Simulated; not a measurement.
# Charge state +1 of O_i (6-fold void) in SiO2 (P3_221), part 2 of 3

Aim: the structure, spin and electronic states of O_i (6-fold void) in SiO2 (P3_221) with charge +1. The model is a cell of 72 host atoms with 1 O put in.

Plane-wave PAW DFT, PBEsol, HSE06 and PBE0; relaxation and single points of a defect supercell at fixed charge in a uniform background.

So far: Starting point; Relaxation, PBEsol.

**2. Relaxation, PBEsol (continued)**

Level of this step: plane-wave PAW DFT, PBEsol; relaxation of all atoms of a supercell at fixed charge in a uniform background; PAW set soft_1.

Relaxation path:

```tsv
step	energy less that of the first step (eV)	largest force component (eV/Å)
1	0.0000	3.9154
2	-1.6189	2.6796
3	-2.8500	0.5747
4	-2.9914	0.7584
5	-3.4621	1.6468
6	-3.9504	1.2004
7	-4.2111	0.7909
8	-4.1492	1.4535
9	-4.3457	0.3202
10	-4.3768	0.1492
11	-4.3880	0.0957
12	-4.3931	0.0634
13	-4.3939	0.0243
14	-4.3935	0.0514
15	-4.3940	0.0058
```

Relaxation steps 8, 14 were tried and not accepted.

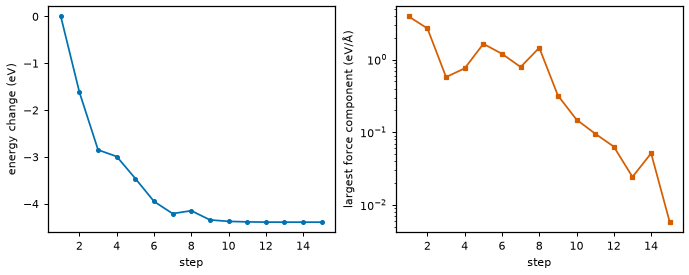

Energy and largest force along the relaxation.

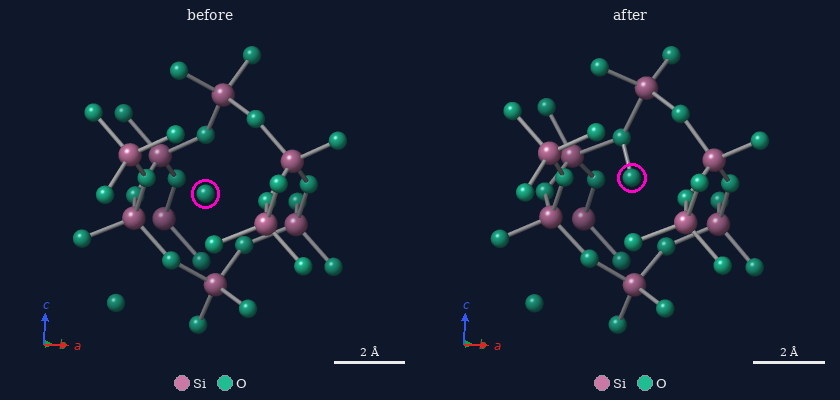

Before and after: the atoms that start within 5 Å of the centre. O73, which moves most, is ringed if it is among them. Bonds to atoms that aren't drawn are left out.

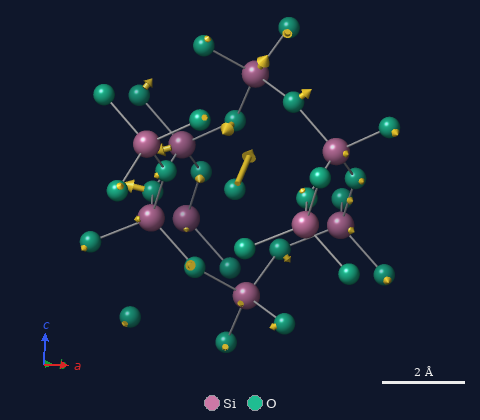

Displacements in the relaxation from the typed sites near the centre, exaggerated, the mean shift taken out; the longest in the cell stands for 0.64 Å. Bonds to atoms that aren't drawn are left out.

The atoms that moved most (Å, from the sites as typed, ahead of the random displacement, the mean shift of all atoms taken out):

```tsv
atom	dx	dy	dz	length
O73	-0.168	0.453	0.422	0.642
O17	0.075	-0.256	-0.126	0.295
O7	-0.209	-0.194	0.059	0.291
Si46	0.171	-0.064	0.151	0.237
Si11	-0.184	-0.116	-0.066	0.227
O51	0.129	0.052	0.102	0.173
O15	0.057	0.072	0.126	0.156
O9	-0.116	0.069	0.017	0.136
```

The largest force component ends at 0.0058 eV/Å, within the tolerance of 0.02 eV/Å. The energy fell by 4.39 eV, counted from the randomly displaced start.

Neighbours of O73 at the end:

```tsv
atom	distance (Å)
O17	1.371
O40	2.322
Si11	2.499
Si46	2.606
O23	2.621
O51	2.621
O7	2.629
Si3	2.656
O9	2.695
```

Among the atoms that came to bonding distance: O17–O73 1.37 Å (from 2.19).

**3. Relaxing the atoms, HSE06**

A change of functional changes the forces, most of all where a carrier localises, so the structure is relaxed again under HSE06.

The sampling is now the zone centre alone.

qp1_M1.hrelax/input.yaml reads:

```yaml
crystal:
  checkpoint: "../qp1_M1.relax.run"
  host: checkpoint
total_charge: 1
basis:
  ecutwfc: 420
  xc_grid: 2
hamiltonian:
  xc: hse06
  pseudopotentials: { kind: paw, paw: { folder: soft_1 } }
kpoints:
  mp_grid: { grid: [1, 1, 1] }
magnetization:
  spin_polarized: true
  initial_magnetization: 1
  spin_locking: { lock_magnetization: hard }
scf:
  occupations: { method: fixed }
  max_iter: 80
output:
  forces: true
  charged_corrections:
    epsilon: [2.49, 2.49, 2.52]
    static_epsilon: [4.63, 4.63, 4.85]
    defect_position: [0.463281, 0.173531, 0.405135]
relax:
  f_tol: 0.03
  max_steps: 40
  escape_saddle: false
checkpoint:
  read: "../qp1_M1.relax.run"
  write: "../qp1_M1.hrelax.run"
  compress: false
  write_wavefunctions: true
  write_every: 100000
```

Launch:

```console
dft run input.yaml --threads 8 --pin off --max-ram 18841MiB --backend cpu --events-out ev --progress --plain --runs-dir out
```

Numbers of over 12 decimals in the logs are rounded to 6 here.

The log of the run:

```text
[...]
Warning: checkpoint.read: hamiltonian.xc differs: saved pbesol, current hse06; the SCF iterates under this deck's functional from the saved state
crystal.checkpoint: the structure is that of <dir>, a `relax` run, at its step 15: its result, under pbesol at a charge of 1 e; 73 atoms read, 0 with a starting moment; this deck's functional is hse06; crystal.structure_sha256 for this input is
exact exchange: scf.exx.singularity resolves to wigner_seitz, which cuts the screened interaction at the faces of the exchange supercell's Wigner-Seitz cell, so that each pair interacts once, at the shortest of its separations (the periodic images that this [...]
[...]
davidson cushion auto → on  (no smearing: the cushion is to keep the highest requested band from converging to the state above it; pin scf.eigensolver.cushion to override)
Crystal: 73 atoms, lattice volume = 923.038 Å³
Basis set: ecut = 420 eV, 18049 PW (Γ), exchange–correlation on 144×144×150 points (8 copies of the dense FFT grid, shifted against one another)
Bands: 268, of which v1, the nominal top of the filled ones, is band 195 counted from 1 (194 counted from 0)
Symmetry: 1 space group operations
[...]
k-points: 1
[...]
Starting moments: Σ|m| = 1 μB on 73 of 73 sites; this step starts from the density that it was given
[...]
iter 1 solved again at ethr=2.52e-4 eV; its pass at ethr=1.00e-1 eV (dr2=9.81e-1 eV) is discarded
[...]
SCF iter   2: F=—  HF=-43143.143975 eV  |F-HF|=—  |Δ(HF+E_count)|=   2.76e-1  Δρ=1.10e-3 (↑1.08e-3 ↓1.10e-3)  dr2=3.78e-2  dr2_m=1.10e-4  M=1.000 μB ∫|m|=1.075 μB  β_m=0.33  ethr=1.46e-5  ⟨swp⟩=5.0  Hψ=2845  notcnv=0
eigensolver tolerance schedule: the retry pair's looser diagonalisation over-reported the residual by 0.50 of it (diagonalisation noise at 0.55 of the residual, at the tolerance the schedule requests for it); [...]
SCF iter   3: F=—  HF=-43143.134163 eV  |F-HF|=—  |Δ(HF+E_count)|=   9.81e-3  Δρ=3.78e-4 (↑3.04e-4 ↓3.78e-4)  dr2=2.42e-3  dr2_m=1.43e-4  M=1.000 μB ∫|m|=1.075 μB  β_m=0.37  ethr=9.72e-6  ⟨swp⟩=3.0  Hψ=1215  notcnv=0
[...]
SCF iter   9: F=-43143.133982 eV  HF=-43143.133982 eV  |F-HF|=1.15e-9  |Δ(HF+E_count)|=   6.73e-8  Δρ=2.70e-6 (↑1.60e-6 ↓2.70e-6)  dr2=3.06e-8  dr2_m=2.97e-8  M=1.000 μB ∫|m|=1.074 μB  ethr=7.42e-11  ⟨swp⟩=4.0  Hψ=1370  notcnv=0
SCF 1 converged in 9 iterations: F = -43143.133982 eV  dr2 = 3.06e-8
[...]
Exchange kernel: α = 0.2500, screened, ω = 0.2079 Å⁻¹, Wigner–Seitz truncation, v(0) = 894.8054 eV·Å³, q-mesh 1×1×1, nearest image of the exchange supercell L = 9.90 Å, pair-density grid 45×45×54, without the augmentation charges, whose exchange is taken in [...]
Frozen-core exchange: fock
[...]
SCF iter   7: F=-43150.565761 eV  HF=-43150.565766 eV  |F-HF|=4.88e-6  |Δ(HF+E_count)|=   3.08e-5  Δρ=3.05e-5 (↑2.81e-5 ↓3.05e-5)  dr2=8.22e-6  dr2_m=4.50e-6  M=1.000 μB ∫|m|=1.104 μB  ethr=5.38e-8  ⟨swp⟩=5.0  Hψ=1695  notcnv=0
SCF 2 stopped early in 7 iterations: F = -43150.565761 eV  dr2 = 8.22e-6
  Residual-converged pass: ⟨swp⟩=4.0  Hψ=1559  notcnv=0  max |occ|·‖R‖ = 5.3e-6 eV (tolerance 6.7e-6 eV)  dr2=7.95e-6  dr2_m=4.50e-6  dr2_onsite=1.15e-6  max |Δocc| = 0.0e0
hybrid outer 1: dexx = +1.804e-1 eV, tail = 1.82e-4 eV
SCF iter   1: F=—  HF=-43150.564339 eV  |F-HF|=—  |Δ(HF+E_count)|=         —  Δρ=2.22e-5 (↑1.72e-5 ↓2.22e-5)  dr2=4.31e-6  dr2_m=1.16e-6  M=1.000 μB ∫|m|=1.104 μB  β_m=0.30  ethr=2.34e-7  ⟨swp⟩=6.0  Hψ=1391  notcnv=0
[...]
SCF iter   5: F=-43150.564345 eV  HF=-43150.564345 eV  |F-HF|=2.89e-8  |Δ(HF+E_count)|=   2.31e-7  Δρ=3.27e-6 (↑1.71e-6 ↓3.27e-6)  dr2=7.35e-8  dr2_m=3.28e-8  M=1.000 μB ∫|m|=1.104 μB  ethr=3.79e-11  ⟨swp⟩=7.0  Hψ=1720  notcnv=0  defer=10
SCF 3 converged in 5 iterations: F = -43150.564345 eV  dr2 = 7.35e-8
[...]
hybrid outer 2: dexx = +7.170e-6 eV, tail = 2.65e-7 eV, Δε = 1.13e-3 eV (about 5.31e-5 eV left of the loop's levels), ΔF = 1.47e-2 eV/Å (tail 2.28e-3)
this state was not tested for a lower state beside it, because the functional holds exact exchange (a hybrid, or Hartree-Fock), whose exchange loop this test does not read (fock_operator); [...]
relax step   1: F+E_penalty+E_count = -43150.56434512 eV  Δ(F+E_penalty+E_count) = +0.000e0 eV  max|allowed force component| = 9.755e-1 eV/Å  Δτ_max = 0.0000 Å  (21 SCF iters, accepted)
[...]
relax step   2: F+E_penalty+E_count = -43150.65109273 eV  Δ(F+E_penalty+E_count) = -8.675e-2 eV  max|allowed force component| = 5.250e-1 eV/Å  Δτ_max = 0.0302 Å  (9 SCF iters, dr2 threshold 5.95e-5 eV, accepted)
relax step   3: F+E_penalty+E_count = -43150.73271308 eV  Δ(F+E_penalty+E_count) = -8.162e-2 eV  max|allowed force component| = 6.513e-1 eV/Å  Δτ_max = 0.0442 Å  (11 SCF iters, dr2 threshold 1.72e-5 eV, accepted)
relax step   4: F+E_penalty+E_count = -43150.75276198 eV  Δ(F+E_penalty+E_count) = -2.005e-2 eV  max|allowed force component| = 3.408e-1 eV/Å  Δτ_max = 0.2000 Å  (13 SCF iters, dr2 threshold 1.00e-4 eV, accepted)
relax step   5: F+E_penalty+E_count = -43150.76553603 eV  Δ(F+E_penalty+E_count) = -1.277e-2 eV  max|allowed force component| = 4.537e-1 eV/Å  Δτ_max = 0.2000 Å  (12 SCF iters, dr2 threshold 3.18e-5 eV, accepted)
relax step   6: F+E_penalty+E_count = -43150.67470301 eV  Δ(F+E_penalty+E_count) = +9.083e-2 eV  max|allowed force component| = 1.122e0 eV/Å  Δτ_max = 0.1399 Å  (11 SCF iters, dr2 threshold 5.64e-5 eV, rejected (line search))
relax step   7: F+E_penalty+E_count = -43150.80965210 eV  Δ(F+E_penalty+E_count) = -4.412e-2 eV  max|allowed force component| = 1.352e-1 eV/Å  Δτ_max = 0.0700 Å  (15 SCF iters, accepted)
relax step   8: F+E_penalty+E_count = -43150.81982839 eV  Δ(F+E_penalty+E_count) = -1.018e-2 eV  max|allowed force component| = 7.923e-2 eV/Å  Δτ_max = 0.1000 Å  (12 SCF iters, dr2 threshold 1.63e-6 eV, accepted)
relax step   9: F+E_penalty+E_count = -43150.83162810 eV  Δ(F+E_penalty+E_count) = -1.180e-2 eV  max|allowed force component| = 1.797e-1 eV/Å  Δτ_max = 0.1463 Å  (15 SCF iters, accepted)
relax step  10: F+E_penalty+E_count = -43150.84567910 eV  Δ(F+E_penalty+E_count) = -1.405e-2 eV  max|allowed force component| = 4.656e-1 eV/Å  Δτ_max = 0.1978 Å  (14 SCF iters, dr2 threshold 1.11e-5 eV, accepted)
relax step  11: F+E_penalty+E_count = -43150.86073460 eV  Δ(F+E_penalty+E_count) = -1.506e-2 eV  max|allowed force component| = 7.208e-1 eV/Å  Δτ_max = 0.1940 Å  (11 SCF iters, dr2 threshold 1.00e-4 eV, accepted)
relax step  12: F+E_penalty+E_count = -43150.92243279 eV  Δ(F+E_penalty+E_count) = -6.170e-2 eV  max|allowed force component| = 3.990e-1 eV/Å  Δτ_max = 0.2000 Å  (12 SCF iters, dr2 threshold 1.00e-4 eV, accepted)
relax step  13: F+E_penalty+E_count = -43150.98478836 eV  Δ(F+E_penalty+E_count) = -6.236e-2 eV  max|allowed force component| = 2.992e-1 eV/Å  Δτ_max = 0.2000 Å  (14 SCF iters, dr2 threshold 4.88e-5 eV, accepted)
relax step  14: F+E_penalty+E_count = -43151.03570540 eV  Δ(F+E_penalty+E_count) = -5.092e-2 eV  max|allowed force component| = 6.012e-1 eV/Å  Δτ_max = 0.1977 Å  (15 SCF iters, dr2 threshold 2.74e-5 eV, accepted)
relax step  15: F+E_penalty+E_count = -43151.07627883 eV  Δ(F+E_penalty+E_count) = -4.057e-2 eV  max|allowed force component| = 8.701e-1 eV/Å  Δτ_max = 0.1969 Å  (15 SCF iters, dr2 threshold 1.00e-4 eV, accepted)
relax step  16: F+E_penalty+E_count = -43151.14306126 eV  Δ(F+E_penalty+E_count) = -6.678e-2 eV  max|allowed force component| = 2.490e-1 eV/Å  Δτ_max = 0.2000 Å  (15 SCF iters, dr2 threshold 1.00e-4 eV, accepted)
relax step  17: F+E_penalty+E_count = -43151.15784782 eV  Δ(F+E_penalty+E_count) = -1.479e-2 eV  max|allowed force component| = 7.885e-2 eV/Å  Δτ_max = 0.1143 Å  (14 SCF iters, dr2 threshold 5.07e-6 eV, accepted)
relax step  18: F+E_penalty+E_count = -43151.16061185 eV  Δ(F+E_penalty+E_count) = -2.764e-3 eV  max|allowed force component| = 5.983e-2 eV/Å  Δτ_max = 0.0567 Å  (17 SCF iters, accepted)
[...]
relax step  19: F+E_penalty+E_count = -43151.16143996 eV  Δ(F+E_penalty+E_count) = -8.281e-4 eV  max|allowed force component| = 2.846e-2 eV/Å  Δτ_max = 0.0184 Å  (13 SCF iters, accepted)
hybrid SCF converged: 2 outer / 13 inner (+0 warm-up), last move |dexx| = 3.47e-6 eV, tail = 2.95e-8 eV
Magnetization: 1.0000 μB (195.0000 up, 194.0000 down)
Absolute magnetization: 1.0887 μB (∫|ρ↑−ρ↓|, with the PAW one-centre terms)
[...]
Per-site moments (μB) at R_I (Å): [(-4.0947944316763875e-7, 0.663334), (2.1626624625273903e-6, 0.663525), (-4.922850307537842e-6, 0.659548), [... 70 left out ...]
Free energy (F): -43151.161440 eV
[...]
Internal energy: -43151.161440 eV  (E = F + TS)
E sigma→0 (E₀):  -43151.161440 eV
Fermi energy:    1.143352 (↑ 1.142734, ↓ 1.143352) eV
[...]
--- Forces (eV/Å), atoms counted from 1 ---
  atom   1  Si     0.00235862     0.01038786     0.00028278
  atom   2  Si     0.00040663    -0.00185256    -0.00240133
  atom   3  Si    -0.00089320     0.02356947     0.00732310
  [... 3 atoms left out ...]
  atom   7  O      0.00485428    -0.01534540    -0.01202413
  [... 1 atom left out ...]
  atom   9  O     -0.00397859    -0.00755657     0.00509810
  [... 1 atom left out ...]
  atom  11  Si     0.02589703    -0.00389774     0.02125467
  [... 5 atoms left out ...]
  atom  17  O     -0.00118064     0.00488049    -0.01198899
  [... 5 atoms left out ...]
  atom  23  O      0.00221152    -0.00172703     0.00037280
  [... 13 atoms left out ...]
  atom  37  Si     0.00158850     0.00867061    -0.00535607
  [... 2 atoms left out ...]
  atom  40  O      0.00414016     0.00218072     0.00459487
  [... 2 atoms left out ...]
  atom  43  O     -0.00191414    -0.00522210    -0.00312109
  [... 29 atoms left out ...]
  atom  73  O      0.01112133    -0.00392134     0.00388391
  max |Σ_I F_I| component: 1.07e-3 eV/Å
[...]
--- Band table (eV) ---
[...]
guard bands above this table: 25 of the run's 268 bands. The solve was not asked for them (output.publish_guard_bands: true or output.eigenvalues: true publishes all)
--- Relaxed structure (19 steps of the walk, 18 accepted, 0 SCFs on fresh bases) ---
  F+E_penalty+E_count = -43151.16143996 eV   max|allowed force component| = 2.846e-2 eV/Å
  atoms:
    - { symbol: Si, position: [-7.516434937598904e-5, 0.233663, 0.159698] }
    - { symbol: Si, position: [0.267789, 0.261605, -0.000164] }
    - { symbol: Si, position: [0.238968, -0.006843, 0.329339] }
    [... 3 atoms left out ...]
    - { symbol: O, position: [0.204271, 0.121158, 0.394021] }
    [... 1 atom left out ...]
    - { symbol: O, position: [0.376400, 0.079317, 0.230749] }
    [... 1 atom left out ...]
    - { symbol: Si, position: [0.229441, 0.247849, 0.492264] }
    [... 5 atoms left out ...]
    - { symbol: O, position: [0.410327, 0.293575, 0.569640] }
    [... 5 atoms left out ...]
    - { symbol: O, position: [0.292639, 0.920759, 0.438345] }
    [... 13 atoms left out ...]
    - { symbol: Si, position: [0.506059, 0.239966, 0.168144] }
    [... 2 atoms left out ...]
    - { symbol: O, position: [0.579272, 0.373714, 0.273004] }
    [... 2 atoms left out ...]
    - { symbol: O, position: [0.710086, 0.132999, 0.389178] }
    [... 29 atoms left out ...]
    - { symbol: O, position: [0.527447, 0.429103, 0.530508] }
```

Run time: 32 min. Hardware: 8 threads of Arm Neoverse V2, shared host; peak memory 2.8 GiB; 4 h of CPU time.

Relaxation path:

```tsv
step	energy less that of the first step (eV)	largest force component (eV/Å)
1	0.0000	0.9755
2	-0.0867	0.5250
3	-0.1684	0.6513
4	-0.1884	0.3408
5	-0.2012	0.4537
6	-0.1104	1.1222
7	-0.2453	0.1353
8	-0.2555	0.0792
9	-0.2673	0.1797
10	-0.2813	0.4656
11	-0.2964	0.7208
12	-0.3581	0.3990
13	-0.4204	0.2992
14	-0.4714	0.6012
15	-0.5119	0.8701
16	-0.5787	0.2490
17	-0.5935	0.0788
18	-0.5963	0.0598
19	-0.5971	0.0285
```

Relaxation step 6 was tried and not accepted.

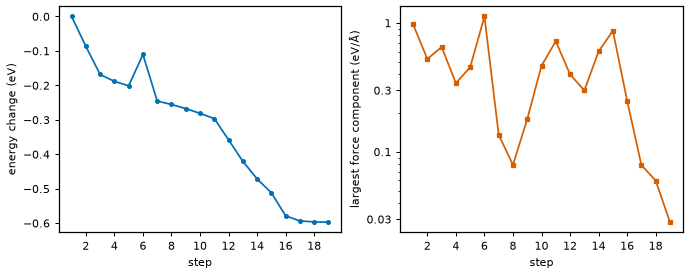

Energy and largest force along the relaxation.

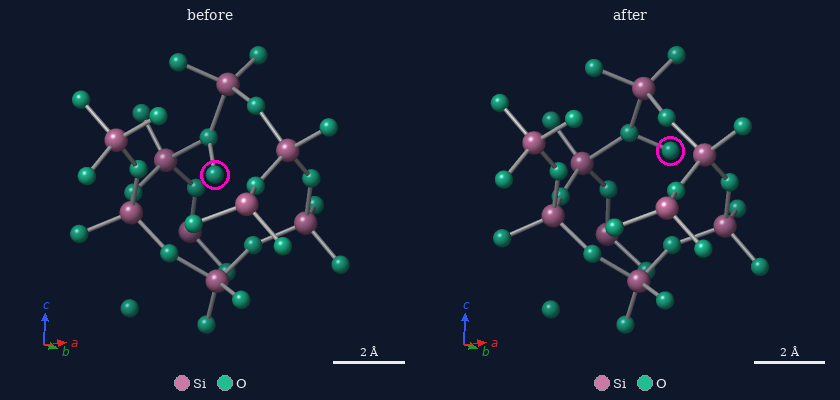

Before and after: the atoms that start within 5 Å of the centre. O73, which moves most, is ringed if it is among them. Bonds to atoms that aren't drawn are left out.

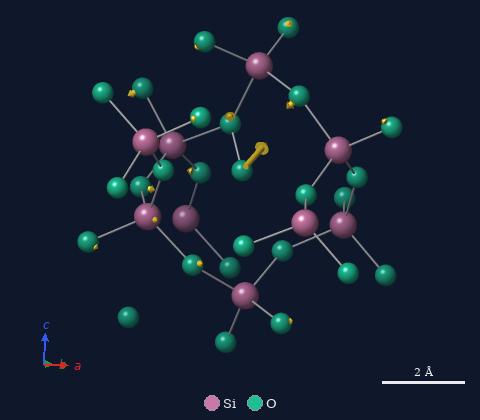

Displacements in the relaxation near the centre, scaled; the longest in the cell stands for 2.03 Å. Bonds to atoms that aren't drawn are left out.

The atoms that moved most (Å):

```tsv
atom	dx	dy	dz	length
O73	-0.458	1.737	0.941	2.028
O17	-0.242	0.253	0.237	0.422
O51	-0.245	-0.082	-0.261	0.367
O15	-0.166	-0.218	-0.149	0.312
O7	0.252	0.086	-0.046	0.270
O5	-0.219	-0.067	0.028	0.230
O53	-0.164	-0.031	0.110	0.200
O49	0.122	-0.132	0.068	0.192
```

The largest force component ends at 0.0285 eV/Å, within the tolerance of 0.03 eV/Å. The energy fell by 0.60 eV.

Neighbours of O73 at the end:

```tsv
atom	distance (Å)
O17	1.330
Si46	2.501
O69	2.563
O61	2.565
Si11	2.607
O5	2.677
O49	2.843
O41	2.879
Si57	2.892
O51	2.892
```

[end of part 2 of 3]

[Logs are printed without paths, hosts, clocks, repeated set-up lines and the standing remarks that a program may print on its own settings, such as how far it seeks lower states.]

[Hosts, paths, dates, database ids (printed as entryN), source tags and the programs' standing remarks are cut or masked in the printed files.]

[A defect's name tells the site on which it was built; relaxed atoms can leave that site.]

[For some hosts the program warned that the k-mesh of the response run may be too coarse for force constants and the static dielectric constant; such warnings are not shown here.]
